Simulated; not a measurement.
# Electron bands of ThIn₃, by element

ThIn₃ in the cubic space group Pm3̄m, a = 4.960 Å. A PBEsol+U calculation by the program (a plane-wave cutoff of 420 eV and 8 × 8 × 8 k-points). The size of the dots shows how much of each state lies on each element, as shares of the weight projected on atoms.

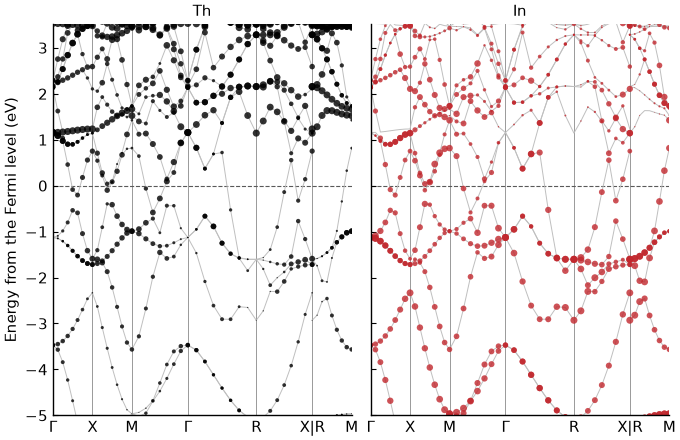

Within 0.3 eV of the Fermi level the states on these lines have 54 % of their weight on In and 46 % on Th. Spin–orbit coupling is left out; with Th and In in the crystal it would split and shift some of these bands, gaps included.

Run time: 20 s on 2 threads of Arm Neoverse V1, shared host (SCF, states at listed k-points, bands and DOS, PBEsol+U, ThIn3, 4 atoms, k-mesh 8×8×8, cutoff 420 eV, dense mesh 10×10×10).
